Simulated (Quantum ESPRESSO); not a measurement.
# Grüneisen parameters and expansion of PbS (Fm-3m), part 5 of 8

Which modes of PbS drive its thermal expansion?

Quantum ESPRESSO 7.5; DFT PBE, scalar-relativistic, plane waves, GBRV ultrasoft pseudopotentials.

So far. Step 4 (Ground state at this cell): On a basis chosen for the relaxed cell the pressure is -0.008 GPa, small enough for phonons. Step 5 (Born charges and dielectric tensor): The Born charges sum to zero within 0.0030 e; the rest is removed before use. Acoustic frequencies in this log differ from zero by the error of the sum rule, which ph.x does not impose.

The database entry behind the starting cell differs from later determinations by our own check (about 0.1 % short), so it need not match the best structure at ambient conditions.

## (6) Forces on a displaced cell, k-mesh 4×4×4

System of this step: PbS. It takes space group Imm2 (No. 44, orthorhombic). Conventional cell: a = 8.492 Å, b = 12.009 Å, c = 8.492 Å, α = 90.00°, β = 90.00°, γ = 90.00°. Nearest to Pb lie 6 S at 3.00 Å. Pb has 6 S at 3.00 Å nearest. Pb has 6 S at 3.00 to 3.02 Å nearest. Pb has 6 S at 2.99 to 3.00 Å nearest. Nearest to S lie 6 Pb at 2.99 to 3.02 Å. S has 6 Pb at 3.00 Å nearest. Farther neighbours and most contacts between anions are not listed.

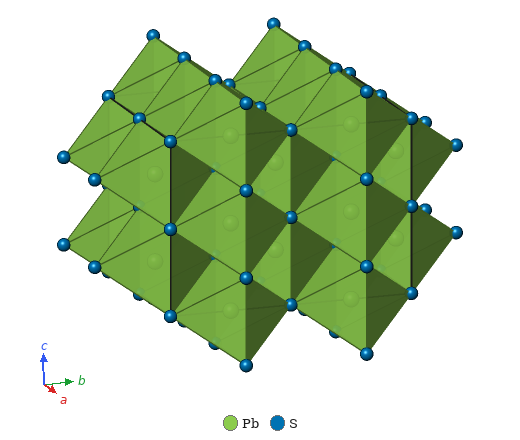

The cell of this step (lead green, sulfur blue). Some periodic images of atoms are drawn too.

File disp-00002.in:

```
 &control
    calculation='scf',
    prefix='x',
    outdir='./tmp',
    pseudo_dir='./pseudo',
    tprnfor=.true.,
    disk_io='none',
 /
 &system
    ibrav=0,
    nat=16,
    ntyp=2,
    ecutwfc=40.0,
    ecutrho=240.0,
    occupations='fixed',
    nbnd=82,
 /
 &electrons
    conv_thr=1.0d-11,
    mixing_beta=0.7,
    electron_maxstep=100,
 /
ATOMIC_SPECIES
 Pb    207.2000  Pb.upf
 S      32.0600  S.upf
CELL_PARAMETERS angstrom
     0.000000000    6.004589864    6.004589864
     6.004589864    0.000000000    6.004589864
     6.004589864    6.004589864    0.000000000
ATOMIC_POSITIONS crystal
 Pb     0.000000000   0.000000000   0.000000000
 Pb     0.500000000   0.000000000   0.000000000
 Pb     0.000000000   0.500000000   0.000000000
 Pb     0.500000000   0.500000000   0.000000000
 Pb     0.000000000   0.000000000   0.500000000
 Pb     0.500000000   0.000000000   0.500000000
 Pb     0.000000000   0.500000000   0.500000000
 Pb     0.500000000   0.500000000   0.500000000
 S      0.252355221   0.250000000   0.250000000
 S      0.750000000   0.250000000   0.250000000
 S      0.250000000   0.750000000   0.250000000
 S      0.750000000   0.750000000   0.250000000
 S      0.250000000   0.250000000   0.750000000
 S      0.750000000   0.250000000   0.750000000
 S      0.250000000   0.750000000   0.750000000
 S      0.750000000   0.750000000   0.750000000
K_POINTS automatic
 4 4 4 0 0 0
```

The run is started by

```sh
> OMP_NUM_THREADS=1 mpirun -n 2 pw.x -nk 2 -in disp-00002.in > disp-00002.out
```

The program printed:

```text
[banner, memory and clock lines left out]
Program PWSCF v.7.5

     Message from routine setup:
     using ibrav=0 with symmetry is DISCOURAGED, use correct ibrav instead

     G-vector sticks info

     bravais-lattice index     =            0
     lattice parameter (alat)  =      16.0471  a.u.
     unit-cell volume          =    2921.9760 (a.u.)^3
     number of atoms/cell      =           16
     number of atomic types    =            2
     number of electrons       =       160.00
     number of Kohn-Sham states=           82
     kinetic-energy cutoff     =      40.0000  Ry
     charge density cutoff     =     240.0000  Ry
     scf convergence threshold =      1.0E-11
     mixing beta               =       0.7000
     number of iterations used =            8  plain     mixing
     Exchange-correlation=  SLA  PW   PBX  PBC
                           (   1   4   3   4   0   0   0)

     celldm(1)=  16.047124  celldm(2)=   0.000000  celldm(3)=   0.000000
     celldm(4)=   0.000000  celldm(5)=   0.000000  celldm(6)=   0.000000

     crystal axes: (cart. coord. in units of alat)
               a(1) = (   0.000000   0.707107   0.707107 )
               a(2) = (   0.707107   0.000000   0.707107 )
               a(3) = (   0.707107   0.707107   0.000000 )

     reciprocal axes: (cart. coord. in units 2 pi/alat)
               b(1) = ( -0.707107  0.707107  0.707107 )
               b(2) = (  0.707107 -0.707107  0.707107 )
               b(3) = (  0.707107  0.707107 -0.707107 )

     PseudoPot. # 1 for Pb read from file:
     ./pseudo/Pb.upf
     Pseudo is Ultrasoft + core correction, Zval = 14.0
     Using radial grid of  899 points,  6 beta functions with:
                l(1) =   0
                l(2) =   0
                l(3) =   1
                l(4) =   1
                l(5) =   2
                l(6) =   2
     Q(r) pseudized with  6 coefficients,  rinner =    1.000   1.000   1.000
                                                       1.000   1.000

     PseudoPot. # 2 for S  read from file:
     ./pseudo/S.upf
     Pseudo is Ultrasoft + core correction, Zval =  6.0
     Using radial grid of  907 points,  6 beta functions with:
                l(1) =   0
                l(2) =   0
                l(3) =   1
                l(4) =   1
                l(5) =   2
                l(6) =   2
     Q(r) pseudized with  8 coefficients,  rinner =    1.300   1.300   1.300
                                                       1.300   1.300

     atomic species   valence    mass     pseudopotential
     Pb               14.00   207.20000     Pb( 1.00)
     S                 6.00    32.06000     S ( 1.00)

      4 Sym. Ops. (no inversion) found ( 2 have fractional translation)

   Cartesian axes

     site n.     atom                  positions (alat units)
         1        Pb     tau(   1) = (   0.0000000   0.0000000   0.0000000  )
         2        Pb     tau(   2) = (   0.0000000   0.3535534   0.3535534  )
         3        Pb     tau(   3) = (   0.3535534   0.0000000   0.3535534  )
         4        Pb     tau(   4) = (   0.3535534   0.3535534   0.7071068  )
         5        Pb     tau(   5) = (   0.3535534   0.3535534   0.0000000  )
         6        Pb     tau(   6) = (   0.3535534   0.7071068   0.3535534  )
         7        Pb     tau(   7) = (   0.7071068   0.3535534   0.3535534  )
         8        Pb     tau(   8) = (   0.7071068   0.7071068   0.7071068  )
         9        S      tau(   9) = (   0.3535534   0.3552188   0.3552188  )
        10        S      tau(  10) = (   0.3535534   0.7071068   0.7071068  )
        11        S      tau(  11) = (   0.7071068   0.3535534   0.7071068  )
        12        S      tau(  12) = (   0.7071068   0.7071068   1.0606602  )
        13        S      tau(  13) = (   0.7071068   0.7071068   0.3535534  )
        14        S      tau(  14) = (   0.7071068   1.0606602   0.7071068  )
        15        S      tau(  15) = (   1.0606602   0.7071068   0.7071068  )
        16        S      tau(  16) = (   1.0606602   1.0606602   1.0606602  )

     number of k points=    18
                       cart. coord. in units 2pi/alat
        k(    1) = (   0.0000000   0.0000000   0.0000000), wk =   0.0312500
        k(    2) = (   0.1767767   0.1767767  -0.1767767), wk =   0.1250000
        k(    3) = (  -0.3535534  -0.3535534   0.3535534), wk =   0.0625000
        k(    4) = (   0.3535534   0.0000000   0.0000000), wk =   0.0625000
        k(    5) = (  -0.1767767  -0.5303301   0.5303301), wk =   0.1250000
        k(    6) = (   0.0000000  -0.3535534   0.3535534), wk =   0.0625000
        k(    7) = (  -0.7071068   0.0000000   0.0000000), wk =   0.0312500
        k(    8) = (  -0.7071068   0.3535534   0.0000000), wk =   0.1250000
        k(    9) = (   0.1767767   0.1767767   0.1767767), wk =   0.1250000
        k(   10) = (  -0.3535534  -0.3535534  -0.3535534), wk =   0.0625000
        k(   11) = (   0.0000000   0.3535534  -0.0000000), wk =   0.1250000
        k(   12) = (  -0.5303301  -0.1767767  -0.5303301), wk =   0.2500000
        k(   13) = (   0.5303301   0.1767767  -0.5303301), wk =   0.2500000
        k(   14) = (   0.1767767   0.5303301   0.5303301), wk =   0.1250000
        k(   15) = (  -0.3535534  -0.0000000  -0.3535534), wk =   0.2500000
        k(   16) = (  -0.0000000   0.3535534   0.3535534), wk =   0.0625000
        k(   17) = (  -0.0000000  -0.7071068   0.0000000), wk =   0.0625000
        k(   18) = (   0.3535534  -0.7071068   0.0000000), wk =   0.0625000

     Dense  grid:   183527 G-vectors     FFT dimensions: (  80,  80,  80)

     Smooth grid:    99845 G-vectors     FFT dimensions: (  72,  72,  72)

     Check: negative core charge=   -0.000005

     Initial potential from superposition of free atoms

     starting charge     159.9809, renormalised to     160.0000

     negative rho (up, down):  1.331E-01 0.000E+00
     Starting wfcs are  104 randomized atomic wfcs

     per-process dynamical memory:   304.5 Mb

     Self-consistent Calculation

     iteration #  1     ecut=    40.00 Ry     beta= 0.70
     Davidson diagonalization with overlap
     ethr =  1.00E-02,  avg # of iterations =  2.0

     Threshold (ethr) on eigenvalues was too large:
     Diagonalizing with lowered threshold

     Davidson diagonalization with overlap
     ethr =  7.38E-04,  avg # of iterations =  1.4

     negative rho (up, down):  1.226E-01 0.000E+00

     total energy              =   -1506.17938052 Ry
     estimated scf accuracy    <       1.14047677 Ry

     iteration #  2     ecut=    40.00 Ry     beta= 0.70
     Davidson diagonalization with overlap
     ethr =  7.13E-04,  avg # of iterations =  3.9

[...]
ethr =  8.70E-11,  avg # of iterations =  5.8

     negative rho (up, down):  1.279E-01 0.000E+00

     total energy              =   -1506.68643787 Ry
     estimated scf accuracy    <       0.00000004 Ry

     iteration # 14     ecut=    40.00 Ry     beta= 0.70
     Davidson diagonalization with overlap
     ethr =  2.74E-11,  avg # of iterations =  4.3

     negative rho (up, down):  1.278E-01 0.000E+00

     total energy              =   -1506.68643788 Ry
     estimated scf accuracy    <       0.00000003 Ry

     iteration # 15     ecut=    40.00 Ry     beta= 0.70
     Davidson diagonalization with overlap
     ethr =  1.69E-11,  avg # of iterations =  6.3

     negative rho (up, down):  1.278E-01 0.000E+00

     total energy              =   -1506.68643788 Ry
     estimated scf accuracy    <       0.00000002 Ry

     iteration # 16     ecut=    40.00 Ry     beta= 0.70
     Davidson diagonalization with overlap
     ethr =  1.35E-11,  avg # of iterations =  1.9

     negative rho (up, down):  1.278E-01 0.000E+00

     total energy              =   -1506.68643788 Ry
     estimated scf accuracy    <          8.6E-09 Ry

     iteration # 17     ecut=    40.00 Ry     beta= 0.70
     Davidson diagonalization with overlap
     ethr =  5.37E-12,  avg # of iterations =  4.9

     negative rho (up, down):  1.278E-01 0.000E+00

     total energy              =   -1506.68643788 Ry
     estimated scf accuracy    <          1.7E-09 Ry

     iteration # 18     ecut=    40.00 Ry     beta= 0.70
     Davidson diagonalization with overlap
     ethr =  1.06E-12,  avg # of iterations =  8.3

     negative rho (up, down):  1.278E-01 0.000E+00

     total energy              =   -1506.68643788 Ry
     estimated scf accuracy    <          1.3E-10 Ry

     iteration # 19     ecut=    40.00 Ry     beta= 0.70
     Davidson diagonalization with overlap
     ethr =  1.00E-13,  avg # of iterations = 10.2

     negative rho (up, down):  1.278E-01 0.000E+00

     total energy              =   -1506.68643788 Ry
     estimated scf accuracy    <          1.7E-11 Ry

     iteration # 20     ecut=    40.00 Ry     beta= 0.70
     Davidson diagonalization with overlap
     ethr =  1.00E-13,  avg # of iterations =  1.5

     negative rho (up, down):  1.278E-01 0.000E+00

     End of self-consistent calculation

          k = 0.0000 0.0000 0.0000 ( 12387 PWs)   bands (ev):

    -8.8267  -8.8266  -8.8266  -8.7414  -8.7414  -8.7413  -8.7306  -8.7305
    -8.7303  -8.7302  -8.7302  -8.7300  -8.7299  -8.7297  -8.7208  -8.7200
    -8.7188  -8.7158  -8.7153  -8.7142  -8.7139  -8.6998  -8.6998  -8.6797
    -8.6789  -8.6784  -8.6765  -8.6761  -8.6758  -8.6756  -8.6748  -8.6747
    -8.6745  -8.6738  -8.6665  -8.6659  -8.6657  -8.6655  -8.6650  -8.6643
    -5.2157  -4.0639  -4.0637  -4.0637  -4.0636  -3.6923  -3.6922  -3.6922
    -0.5865  -0.5865  -0.5864  -0.5863   0.9000   0.9001   0.9003   1.9491
     3.1721   3.1721   3.1722   4.8514   4.8515   4.8515   4.8515   4.8516
     4.8516   6.0631   6.0632   6.0632   6.4280   6.4280   6.4280   6.4281
     6.4281   6.4281   6.4281   6.4281   8.0153   8.0154   8.0157   8.0158
     8.5116   8.5117

          k = 0.1768 0.1768-0.1768 ( 12479 PWs)   bands (ev):

    -8.8109  -8.8108  -8.8107  -8.7412  -8.7410  -8.7409  -8.7354  -8.7353
    -8.7353  -8.7266  -8.7263  -8.7224  -8.7223  -8.7218  -8.7188  -8.7177
    -8.7167  -8.7159  -8.7126  -8.7115  -8.7112  -8.7007  -8.7005  -8.6869
    -8.6859  -8.6852  -8.6846  -8.6842  -8.6827  -8.6806  -8.6797  -8.6756
    -8.6749  -8.6748  -8.6717  -8.6712  -8.6707  -8.6684  -8.6684  -8.6682
    -5.0904  -4.2996  -4.0183  -4.0165  -4.0148  -3.7566  -3.7548  -3.7530
[...]
9.1959   9.3955

          k =-0.3536-0.3536 0.3536 ( 12476 PWs)   bands (ev):

[...]
10.4214  10.4216

          k = 0.3536 0.0000 0.0000 ( 12455 PWs)   bands (ev):

[...]
9.1025   9.1087

          k =-0.1768-0.5303 0.5303 ( 12483 PWs)   bands (ev):

[...]
9.5239   9.9321

          k = 0.0000-0.3536 0.3536 ( 12488 PWs)   bands (ev):

[...]
9.7016   9.7028

          k =-0.7071 0.0000 0.0000 ( 12518 PWs)   bands (ev):

[...]
9.5155   9.5234

          k =-0.7071 0.3536 0.0000 ( 12488 PWs)   bands (ev):

[...]
9.9855   9.9887

          k = 0.1768 0.1768 0.1768 ( 12479 PWs)   bands (ev):

[...]
9.1957   9.3955

          k =-0.3536-0.3536-0.3536 ( 12476 PWs)   bands (ev):

[...]
10.4181  10.4248

          k = 0.0000 0.3536-0.0000 ( 12455 PWs)   bands (ev):

[...]
9.1052   9.1065

          k =-0.5303-0.1768-0.5303 ( 12483 PWs)   bands (ev):

[...]
9.5239   9.9304

          k = 0.5303 0.1768-0.5303 ( 12483 PWs)   bands (ev):

[...]
9.5239   9.9307

          k = 0.1768 0.5303 0.5303 ( 12483 PWs)   bands (ev):

[...]
9.5239   9.9313

          k =-0.3536-0.0000-0.3536 ( 12488 PWs)   bands (ev):

[...]
9.6993   9.7049

          k =-0.0000 0.3536 0.3536 ( 12488 PWs)   bands (ev):

[...]
9.7023   9.7025

          k =-0.0000-0.7071 0.0000 ( 12518 PWs)   bands (ev):

[...]
9.5176   9.5250

          k = 0.3536-0.7071 0.0000 ( 12488 PWs)   bands (ev):

[...]
-8.7074  -8.7074  -8.7073  -8.7073  -8.7053  -8.7053  -8.7018  -8.7018
    -8.6964  -8.6964  -8.6962  -8.6962  -8.6945  -8.6945  -8.6903  -8.6902
    -8.6843  -8.6843  -8.6835  -8.6835  -8.6744  -8.6744  -8.6741  -8.6741
    -4.4553  -4.4503  -4.4499  -4.4451  -3.7882  -3.7869  -3.7868  -3.7856
     0.0043   0.0047   0.0061   0.0066   0.4908   0.4962   0.4982   0.5039
     4.0955   4.0997   4.1000   4.1042   4.8861   4.8883   4.8911   4.8933
     5.1624   5.1663   5.1666   5.1707   6.0008   6.0020   6.0022   6.0033
     6.8367   6.8410   6.8450   6.8492   7.0769   7.0791   7.0849   7.0874
     9.9825   9.9867

     highest occupied, lowest unoccupied level (ev):     8.0158    8.5116

!    total energy              =   -1506.68643788 Ry
     estimated scf accuracy    <          6.1E-12 Ry

     The total energy is the sum of the following terms:
     one-electron contribution =    -310.79790476 Ry
     hartree contribution      =     257.54645937 Ry
     xc contribution           =    -574.43112588 Ry
     ewald contribution        =    -879.00386661 Ry

     convergence has been achieved in  20 iterations

     negative rho (up, down):  1.278E-01 0.000E+00

     Forces acting on atoms (cartesian axes, Ry/au):

     atom    1 type  1   force =     0.00000120   -0.00002823   -0.00002823
     atom    2 type  1   force =    -0.00000222    0.00005620    0.00005620
     atom    3 type  1   force =    -0.00000000   -0.00006392    0.00005542
     atom    4 type  1   force =    -0.00000000    0.00005663   -0.00002327
     atom    5 type  1   force =     0.00000000    0.00005542   -0.00006392
     atom    6 type  1   force =     0.00000000   -0.00002327    0.00005663
     atom    7 type  1   force =     0.00000222    0.00005620    0.00005620
     atom    8 type  1   force =    -0.00000120   -0.00002823   -0.00002823
     atom    9 type  2   force =    -0.00000000   -0.00149126   -0.00149126
     atom   10 type  2   force =    -0.00000000    0.00026034    0.00026034
     atom   11 type  2   force =     0.00018877    0.00002629    0.00007152
     atom   12 type  2   force =    -0.00018877    0.00007152    0.00002629
     atom   13 type  2   force =     0.00018877    0.00007152    0.00002629
     atom   14 type  2   force =    -0.00018877    0.00002629    0.00007152
     atom   15 type  2   force =     0.00000000   -0.00011728   -0.00011728
     atom   16 type  2   force =    -0.00000000    0.00107179    0.00107179

     Total force =     0.002667     Total SCF correction =     0.000005
     Message from routine punch:
     Nothing written, as per user request (disk_io='none')
```

Run time: 15 min. Hardware: 2 MPI ranks of Arm Neoverse V1, shared host.

This step gave:

```yaml
gap_on_the_k_mesh: 0.4958 eV
```

At this level the gap is 0.50 eV on the k-mesh of the self-consistent run, which can miss the band edges.

## (7) Forces on a displaced cell, k-mesh 4×4×4 (run 2)

One atom (for the harmonic constants) or a pair of atoms (for the cubic ones) is moved by a few hundredths of an ångström; the forces on all atoms give a column of force constants. The threshold is tight because the forces are small.

disp-00001.in, as its differences from disp-00002.in of step 6:

```diff
@@ -30,3 +30,3 @@
 ATOMIC_POSITIONS crystal
- Pb     0.000000000   0.000000000   0.000000000
+ Pb     0.002355221   0.000000000   0.000000000
  Pb     0.500000000   0.000000000   0.000000000
@@ -38,3 +38,3 @@
  Pb     0.500000000   0.500000000   0.500000000
- S      0.252355221   0.250000000   0.250000000
+ S      0.250000000   0.250000000   0.250000000
  S      0.750000000   0.250000000   0.250000000
```

The run is started by

```sh
> OMP_NUM_THREADS=1 mpirun -n 2 pw.x -nk 2 -in disp-00001.in > disp-00001.out
```

The program printed:

```text
[banner, memory and clock lines left out]
Program PWSCF v.7.5

     Message from routine setup:
     using ibrav=0 with symmetry is DISCOURAGED, use correct ibrav instead

     G-vector sticks info

     bravais-lattice index     =            0
     lattice parameter (alat)  =      16.0471  a.u.
     unit-cell volume          =    2921.9760 (a.u.)^3
     number of atoms/cell      =           16
     number of atomic types    =            2
     number of electrons       =       160.00
[...]
atom    1 type  1   force =     0.00000000   -0.00134211   -0.00134211
     atom    2 type  1   force =     0.00000000    0.00070789    0.00070789
     atom    3 type  1   force =     0.00057781   -0.00001177    0.00013002
[...]
atom   15 type  2   force =     0.00000076    0.00005547    0.00005547
     atom   16 type  2   force =     0.00000029   -0.00002922   -0.00002922

     Total force =     0.002764     Total SCF correction =     0.000010
     Message from routine punch:
     Nothing written, as per user request (disk_io='none')
[key lines of the parts left out:]
!    total energy              =   -1506.68644191 Ry
convergence has been achieved in  19 iterations
```

The job ended after 15 min (2 MPI ranks).

(Part 5 of 8 ends here.)

[Logs are printed without paths, hosts, clocks, repeated set-up lines and the standing remarks that a program may print on its own settings, such as how far it seeks lower states.]

[Hosts, paths, dates, database ids (printed as entryN), source tags and the programs' standing remarks are cut or masked in the printed files.]

[A step with changed settings may run another functional than the one named; its input shows which.]

[Pressures of single members of a volume series are the stress at the run's cutoff; with an incomplete basis they can lie off −dE/dV of the same runs, and they are not shown converged.]
